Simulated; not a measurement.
# GaBO3 (R-3c): B_Ga, q = −1, part 2 of 2

Wanted: the geometry of B_Ga at charge −1 in GaBO3 (R-3c), and the states that it brings. We take a cell of 80 host atoms with 1 Ga taken out and 1 B put in.

Plane-wave PAW DFT, PBEsol; relaxation and single points of a defect supercell at fixed charge in a uniform background.

So far: Set-up; Relaxation, PBEsol.

## (2) Relaxation, PBEsol (continued)

Level of this step: plane-wave PAW DFT, PBEsol; relaxation of all atoms of a defect supercell at fixed charge in a uniform background.

Step by step:

| step | energy less that of the first step (eV) | largest force component (eV/Å) |
| --- | --- | --- |
| 1 | 0.0000 | 3.0908 |
| 2 | -1.6151 | 1.5759 |
| 3 | -2.7346 | 0.8485 |
| 4 | -3.1627 | 1.0244 |
| 5 | -3.4297 | 0.8041 |
| 6 | -3.7222 | 1.6280 |
| 7 | -4.0038 | 0.8194 |
| 8 | -4.1442 | 1.0068 |
| 9 | -4.2400 | 0.2858 |
| 10 | -4.2463 | 0.0514 |
| 11 | -4.2474 | 0.0135 |

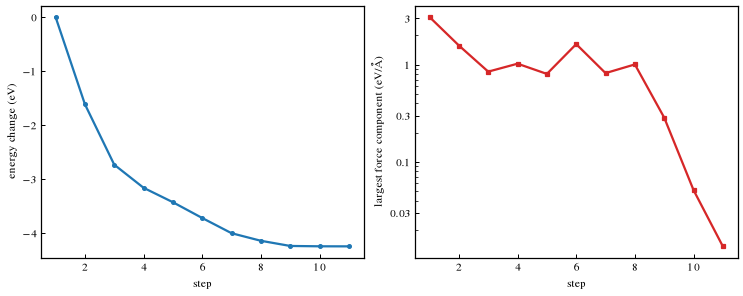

Energy and largest force along the relaxation.

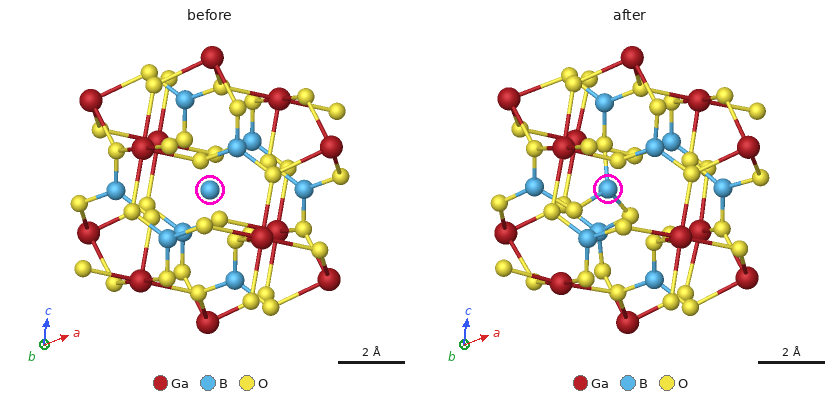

Before and after: the atoms that start within 5 Å of the centre. B72, which moves most, is ringed if it is among them.

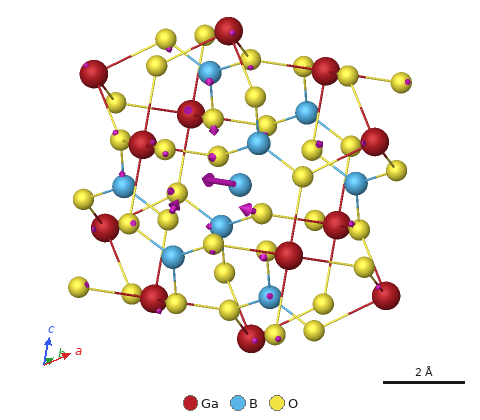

Displacements in the relaxation from the typed sites near the centre, exaggerated, the mean shift taken out; the longest in the cell stands for 0.91 Å.

The atoms that moved most (Å, from the sites as typed, ahead of the random displacement, the mean shift of all atoms taken out):

| atom | dx | dy | dz | length |
| --- | --- | --- | --- | --- |
| B72 | -0.840 | -0.167 | 0.292 | 0.905 |
| O70 | -0.070 | -0.253 | -0.223 | 0.344 |
| O27 | 0.070 | -0.111 | 0.257 | 0.288 |
| O38 | 0.022 | 0.115 | -0.135 | 0.178 |
| B14 | 0.034 | 0.060 | -0.129 | 0.146 |
| O46 | 0.022 | 0.017 | -0.134 | 0.137 |
| Ga31 | -0.093 | -0.010 | 0.098 | 0.135 |
| O15 | 0.020 | -0.053 | -0.120 | 0.133 |

The largest force component ends at 0.0135 eV/Å, within the tolerance of 0.02 eV/Å. The energy fell by 4.25 eV, counted from the randomly displaced start.

Neighbours of B72 at the end:

| atom | distance (Å) |
| --- | --- |
| O27 | 1.401 |
| O38 | 1.403 |
| O70 | 1.413 |
| B24 | 2.258 |
| B33 | 2.383 |
| O39 | 2.449 |
| O15 | 2.672 |
| B14 | 2.684 |
| O59 | 2.694 |

Among the atoms that came to bonding distance: O27–B72 1.40 Å (from 1.99); O38–B72 1.40 Å (from 1.99); O70–B72 1.41 Å (from 1.99).

## (3) Single point on the relaxed structure

Defect states can disperse in a cell of this size, so the energy is taken again at a 2×2×2 shifted mesh, on the relaxed structure. This run also reports how far each state near the gap is spread, and the spin density at the nuclei.

The sampling is now a 2×2×2 shifted mesh.

Input file qm1_M1.point/input.yaml:

```yaml
crystal:
  checkpoint: "../qm1_M1.relax.run"
  host: checkpoint
total_charge: -1
basis:
  ecutwfc: 420
  xc_grid: 2
hamiltonian:
  xc: pbesol
kpoints:
  mp_grid: { grid: [2, 2, 2], shift: [0.5, 0.5, 0.5] }
magnetization:
  spin_polarized: true
  initial_magnetization: 1
  spin_locking: { lock_magnetization: hard }
scf:
  occupations: { method: fermi_dirac, width: 0.01 }
  max_iter: 80
output:
  forces: true
  eigenvalues: true
  charged_corrections:
    epsilon: [3.9, 3.9, 3.48]
    static_epsilon: [10.39, 10.39, 11.08]
    defect_position: [0.5, 0.5, 0.5]
  eigenstates: { localisation: true }
  populations: true
  efg: {}
  band_densities: [{ bands: [v1, v1] }, { bands: [c1, c1] }]
  write_density: true
  write_potential: true
  volumetric_format: npy
checkpoint:
  read: "../qm1_M1.relax.run"
  write: "../qm1_M1.point.run"
  compress: false
  write_wavefunctions: false
  write_every: 100000
```

Started as:

```console
$ dft run input.yaml --threads 4 --pin off --max-ram 7536MiB --backend cpu --events-out ev --progress --plain --runs-dir out
```

Numbers of over 12 decimals in the logs are rounded to 6 here.

What it wrote:

```text
[...]
crystal.checkpoint: the structure is that of <dir>, a `relax` run, at its step 11: its result, under pbesol at a charge of -1 e; 80 atoms read, 0 with a starting moment; crystal.structure_sha256 for this input is
[...]
Crystal: 80 atoms, lattice volume = 688.139 Å³
Basis set: ecut = 420 eV, 13447 PW (Γ), exchange–correlation on 150×150×150 points (8 copies of the dense FFT grid, shifted against one another)
Bands: 348, of which v1, the nominal top of the filled ones, is band 268 counted from 1 (267 counted from 0)
Symmetry: 1 space group operations
[...]
k-points: 4 of 8 (time reversal used)
[...]
Stability of the state it starts from, as read at its close in the collinear treatment: not read negative (Ritz values of 1 − χ₀K, real part plus size of imaginary part, from 1.1 to 1.2, by its mixing steps under no symmetry); [...]
Starting moments: Σ|m| = 1 μB on 80 of 80 sites; this step starts from the density that it was given
[...]
iter 1 solved again at ethr=5.55e-6 eV; its pass at ethr=3.10e-3 eV (dr2=2.97e-2 eV) is discarded
[...]
SCF iter   9: F=-85702.824799 eV  HF=-85702.824799 eV  |F-HF|=1.32e-9  |Δ(HF+E_count)|=   5.88e-9  Δρ=3.60e-7 (↑3.60e-7 ↓3.23e-7)  dr2=2.20e-9  dr2_m=3.85e-11  M=1.000 μB ∫|m|=1.110 μB  ethr=2.47e-12  ⟨swp⟩=6.8  Hψ=13143  notcnv=0
SCF 1 converged in 9 iterations: F = -85702.824799 eV  dr2 = 2.20e-9
[...]
SCF converged after 9 iterations
[...]
Magnetization: 1.0000 μB (268.0000 up, 267.0000 down)
Absolute magnetization: 1.0257 μB (∫|ρ↑−ρ↓|, with the PAW one-centre terms)
[...]
Per-site moments (μB) at R_I (Å): [(0.013173, 0.816196), (0.00900705, 0.813124), (0.00252164, 0.566959), [... 77 left out ...]
Free energy (F): -85702.824799 eV
[...]
Internal energy: -85702.820081 eV  (E = F + TS)
E sigma→0 (E₀):  -85702.822440 eV
Entropy (-TS):   -0.004718 eV (-0.059 meV/atom)
Fermi energy:    11.953997 (↑ 12.325232, ↓ 9.705496) eV
[...]
--- Forces (eV/Å), atoms counted from 1 ---
  atom   1  Ga    -0.00388935     0.01371912    -0.03455750
  atom   2  Ga     0.02846747    -0.03502352    -0.00273442
  [... 11 atoms left out ...]
  atom  14  B     -0.02463860     0.04755831     0.04089497
  atom  15  O      0.02080279     0.01866849     0.03026941
  [... 11 atoms left out ...]
  atom  27  O     -0.02328998    -0.07039618    -0.08000709
  [... 10 atoms left out ...]
  atom  38  O      0.02989677    -0.07988178     0.05411870
  [... 5 atoms left out ...]
  atom  44  B     -0.03822808     0.08448408     0.00722509
  [... 1 atom left out ...]
  atom  46  O     -0.00413829    -0.01580310     0.02446697
  [... 12 atoms left out ...]
  atom  59  O      0.01344533    -0.02449642    -0.00439735
  [... 3 atoms left out ...]
  atom  63  B     -0.04328605     0.02196483     0.02978105
  [... 6 atoms left out ...]
  atom  70  O     -0.09069971    -0.09892294     0.02249139
  [... 1 atom left out ...]
  atom  72  B      0.01770497     0.06565649    -0.01224939
  [... 8 atoms left out ...]
  max |Σ_I F_I| component: 1.25e-5 eV/Å
--- PAW observables at the nuclei: V_zz in 10²¹ V/m², potentials from the cell's mean, atoms counted from 1 ---
  [... 26 lines on atoms farther from the defect left out ...]
  atom  14  B  V_zz =    +2.454886   η = 0.5150   by run symmetry: allowed
            electrostatic potential = -324.449378 V   contact ρ = 481.706583 e/Å³   contact ρ_s (e/Å³): all electrons +0.026419, valence +0.031987
  atom  15  O  V_zz =    +7.292834   η = 0.9253   by run symmetry: allowed
[...]
atom  27  O  V_zz =    -9.043602   η = 0.8349   by run symmetry: allowed
[...]
atom  38  O  V_zz =   -10.582169   η = 0.9069   by run symmetry: allowed
[...]
atom  44  B  V_zz =    +2.487720   η = 0.3942   by run symmetry: allowed
[...]
atom  46  O  V_zz =    +7.073643   η = 0.8340   by run symmetry: allowed
[...]
atom  59  O  V_zz =    +7.005319   η = 0.8120   by run symmetry: allowed
[...]
atom  63  B  V_zz =    +2.500081   η = 0.3976   by run symmetry: allowed
[...]
atom  70  O  V_zz =    -8.750742   η = 0.9717   by run symmetry: allowed
[...]
atom  72  B  V_zz =    +2.560680   η = 0.1212   by run symmetry: allowed
[...]
F Makov-Payne    = n/a  (the rows are of the electrons' constant alone; dft place-levels tells what screens the charge)
[...]
--- Band table (eV; the first three rows and the last of 8) ---
[...]
[... further k-points left out ...]
--- Löwdin populations: 80 sites ---
  site symbol       q [e]    m [muB]
     0     Ga     12.0039     0.0346
     1     Ga     11.9978     0.0260
  [... 11 atoms left out ...]
    13      B      2.3984     0.0108
    14      O      6.5106     0.0024
  [... 11 atoms left out ...]
    26      O      6.3528     0.0053
  [... 10 atoms left out ...]
    37      O      6.3515     0.0020
  [... 5 atoms left out ...]
    43      B      2.4373     0.0079
  [... 1 atom left out ...]
    45      O      6.5060     0.0016
  [... 12 atoms left out ...]
    58      O      6.5091     0.0017
  [... 3 atoms left out ...]
    62      B      2.4442     0.0054
  [... 6 atoms left out ...]
    69      O      6.3633     0.0054
  [... 1 atom left out ...]
    71      B      2.3307     0.0223
  [... 8 atoms left out ...]
  spilling = 0.004716 (of n_electrons = 535.000000)
--- Band densities, each state counted as filled ---
  window                                       electrons  max residual (eV)  cut levels
  bands: [v1, v1]                    1.000000 + 1.000000             2.1e-4           0
  bands: [c1, c1]                    1.000000 + 1.000000             2.3e-4           0
```

Wall time 3.3 min (4 threads of Arm Neoverse V2, shared host); peak memory 4.9 GiB.

Reading the cycles: dr2 is the Hartree energy of the density residual (eV), the measure of convergence; HF is the Harris–Foulkes estimate of the energy, which meets the free energy F at convergence.

Under PBEsol at a 2×2×2 shifted mesh the largest force component on this structure is 0.17 eV/Å, so it isn't at rest in these settings.

From eigenstates.tsv, first k-point; energies on the run's zero. The participation number counts the atoms that a state is spread over, of 80; bands count from 0.

| spin | band | energy (eV) | occupation | participation | largest share on | share |
| --- | --- | --- | --- | --- | --- | --- |
| down | 261 | 7.327 | 1.00 | 20.9 | O15 | 0.11 |
| down | 262 | 7.408 | 1.00 | 16.8 | O77 | 0.15 |
| down | 263 | 7.423 | 1.00 | 16.8 | O10 | 0.12 |
| down | 264 | 7.572 | 1.00 | 10.5 | O46 | 0.22 |
| down | 265 | 7.622 | 1.00 | 5.1 | O59 | 0.42 |
| down | 266 | 7.824 | 1.00 | 5.3 | O46 | 0.30 |
| down | 267 | 11.586 | 0.00 | 57.1 | Ga61 | 0.05 |
| down | 268 | 12.095 | 0.00 | 57.3 | Ga21 | 0.06 |
| down | 269 | 12.806 | 0.00 | 16.0 | B72 | 0.15 |
| down | 270 | 13.059 | 0.00 | 31.1 | Ga21 | 0.13 |
| down | 271 | 13.110 | 0.00 | 47.6 | Ga1 | 0.07 |
| up | 263 | 7.414 | 1.00 | 17.2 | O76 | 0.11 |
| up | 264 | 7.564 | 1.00 | 10.5 | O46 | 0.22 |
| up | 265 | 7.614 | 1.00 | 5.1 | O59 | 0.42 |
| up | 266 | 7.817 | 1.00 | 5.3 | O15 | 0.30 |
| up | 267 | 11.526 | 1.00 | 55.2 | Ga61 | 0.05 |
| up | 268 | 12.038 | 1.00 | 55.7 | Ga21 | 0.06 |
| up | 269 | 12.697 | 0.00 | 15.0 | B72 | 0.16 |
| up | 270 | 12.997 | 0.00 | 31.3 | Ga21 | 0.13 |
| up | 271 | 13.049 | 0.00 | 48.7 | Ga1 | 0.07 |
| up | 272 | 13.156 | 0.00 | 35.7 | B72 | 0.09 |
| up | 273 | 13.259 | 0.00 | 43.1 | B14 | 0.06 |

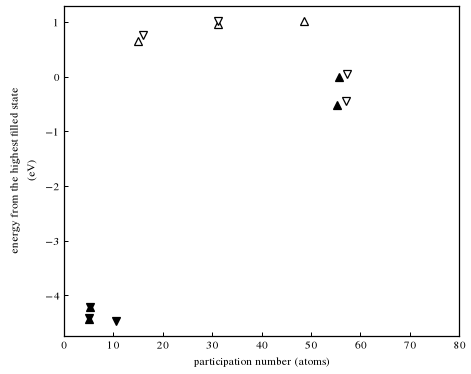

States next to the filling edge at the first k-point: energy against spread. Filled marks are occupied, open marks empty; triangles up and down are the spins.

Löwdin populations of the atoms near the centre, and their excess over far atoms of the same element, which can also hold differences between inequivalent host sites (the log counts sites from 0):

| atom | distance from the centre (Å) | electrons | excess |
| --- | --- | --- | --- |
| B72 | 0.90 | 2.331 | -0.098 |
| O70 | 1.74 | 6.363 | -0.129 |
| O27 | 1.81 | 6.353 | -0.139 |
| O38 | 1.82 | 6.351 | -0.140 |
| O59 | 2.10 | 6.509 | 0.017 |
| O46 | 2.10 | 6.506 | 0.014 |
| O15 | 2.11 | 6.511 | 0.019 |
| B14 | 2.79 | 2.398 | -0.030 |

The atoms' spheres hold 0.46 of the 1 μB, none over 0.04 μB.

Contact couplings A = (2/3) μ0 ge μB gN μN ρs / (2S h), for each element's most abundant magnetic isotope:

| atom | isotope | distance from the centre (Å) | contact spin density (e/Å³) | A (MHz) |
| --- | --- | --- | --- | --- |
| Ga61 | 69Ga | 3.63 | 11.4 | 1814.0 |
| Ga31 | 69Ga | 3.67 | 6.59 | 1050.4 |
| Ga21 | 69Ga | 3.60 | 6.27 | 999.0 |
| Ga1 | 69Ga | 5.77 | 3.75 | 597.6 |
| Ga32 | 69Ga | 5.38 | 3.71 | 591.6 |
| Ga22 | 69Ga | 4.53 | 3.20 | 510.2 |
| Ga42 | 69Ga | 4.56 | 3.20 | 509.5 |
| Ga62 | 69Ga | 5.40 | 2.96 | 472.2 |
| Ga12 | 69Ga | 4.52 | 2.93 | 466.7 |
| Ga52 | 69Ga | 5.42 | 2.69 | 428.2 |

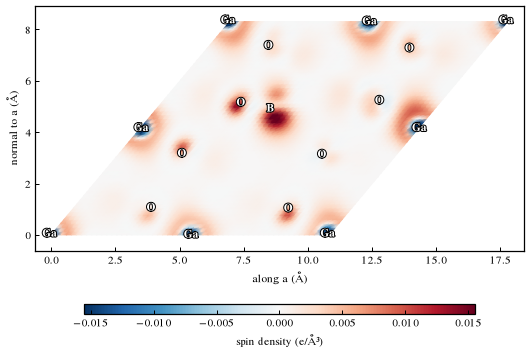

Spin density in the ab plane at fractional z = 0.500, through the centre, with atoms of O and Ga and B within 0.45 Å of it.

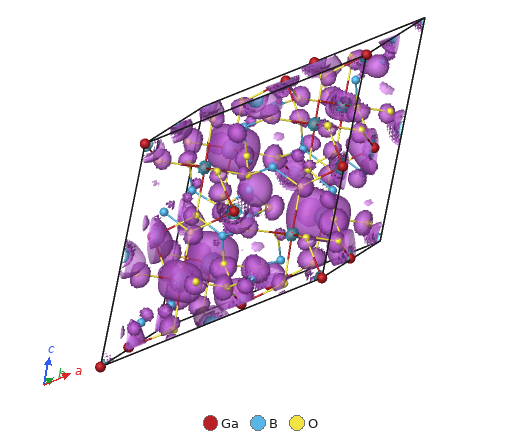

Surfaces of spin density = ±0.0044 e/Å³, which hold about 50 % of the integral of its size. The two colours are the two signs. Bonds to atoms that aren't drawn are left out.

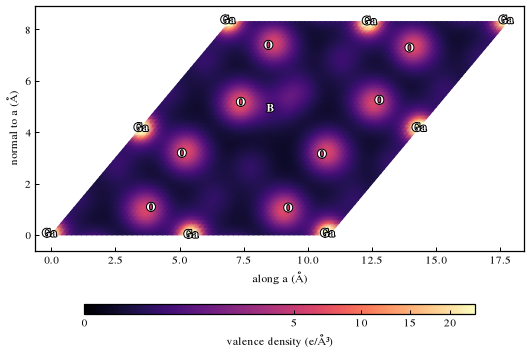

Valence density in the ab plane at fractional z = 0.500, through the centre, with atoms of O and Ga and B within 0.45 Å of it. It is the smooth field of the valence electrons, not physical close to the nuclei. The colour scale is stretched toward low values.

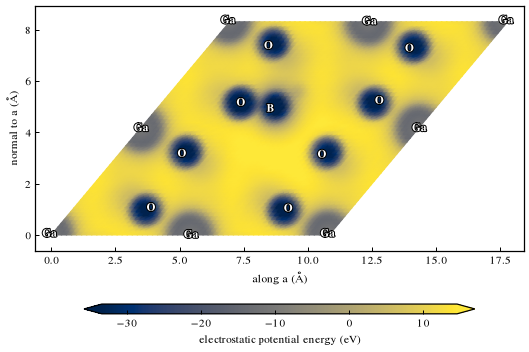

Electrostatic potential energy in the ab plane at fractional z = 0.500, through the centre, with atoms of O and Ga and B within 0.45 Å of it. With pseudopotentials it is smooth inside the atoms' cores, unlike the true potential.

From the caveats of place-levels on the PBEsol run of this state at a 2×2×2 shifted mesh, each cut to its opening words:

- charge −1 (1 μB): it parts from the run at its places by a charge that spreads by about 3.7 Å along one vector (1.3 Å or more is wide), by its potential at epsilon [3.9, 3.9, [...]
- charge −1 (1 μB): a band-filling correction moves a carrier to the host's band edge, which changes its energy by -0.691 eV
- charge −1 (1 μB): the host's ions (past the first shell or, of a walk that freed a part, those that it held) aren't shown at rest: they stand up to 0.145 Å off their sites, 1.13 [...]
- charge −1 (1 μB): the far atoms show a dipole or second moment of the defect's charge, for which the correction takes or leaves out 0.167 eV: further moments aren't read, and [...]
- charge −1 (1 μB): its displacements don't fall off away from the defect: farther atoms stand 0.033 Å off the host's places
- charge −1 (1 μB): its moments are held at its close (magnetization.spin_locking), by a field of 0.369 eV a Bohr magneton, and its energy and levels are of the state that this [...]

## (4) Summary of results

- charge: −1
- total moment: 1.00 μB, locked in the input
- energy gained in the first finished relaxation of this state as set up: 4.25 eV, from the randomly displaced start
- largest displacement from the ideal sites: 0.91 Å
- neighbours of B72: O 1.40, O 1.40, O 1.41, B 2.26, B 2.38, O 2.45 Å
- move of B72 off its site: 0.90 Å
- states at the filling edge: filled in part

What this shows: At charge −1 the cell relaxes by 4.25 eV from its start (a figure that depends in part on that start) in its first finished relaxation; after the last one (PBEsol) atoms stand up to 0.91 Å from the ideal sites. place-levels (PBEsol) holds charge −1 at 1 μB, and puts (0/−1) at 4.17 eV (with band filling) above the valence top, with a gap of 4.17 eV. The energy fell by 4.247 eV from the randomly displaced start; against the sites as typed, B72 ends farthest off, by 0.91 Å, once the mean shift is taken out. B72 ends 0.90 Å from where it was put, so the defect's name tells the start alone. Against a neutral run at the same places, place-levels reads the difference in charge as wide (3.69 Å where it is widest against the cell, wide from 1.32 Å); the carrier so read can be that of either run. Under PBEsol at a 2×2×2 shifted mesh, some levels at the filling edge are filled in part, under a smearing of 0.01 eV. Under PBEsol at a 2×2×2 shifted mesh, the place-levels run that reads this state adds a band-filling term of -0.69 eV, which it does where it finds carriers beyond a band edge of the host. Under PBEsol the spin or a carrier reads as spread out; as far as it is, those hyperfine couplings shrink as the cell grows and aren't those of a centre alone. Limits: PBEsol makes the gap too small and tends to spread out bound carriers; force components of up to 0.17 eV/Å remain in a run at the final settings.

[Logs are printed without paths, hosts, clocks, repeated set-up lines and the standing remarks that a program may print on its own settings, such as how far it seeks lower states.]

[Hosts, paths, dates, database ids (printed as entryN), source tags and the programs' standing remarks are cut or masked in the printed files.]

[A defect's name tells the site on which it was built; relaxed atoms can leave that site.]

[For some hosts the program warned that the k-mesh of the response run may be too coarse for force constants and the static dielectric constant; such warnings are not shown here.]
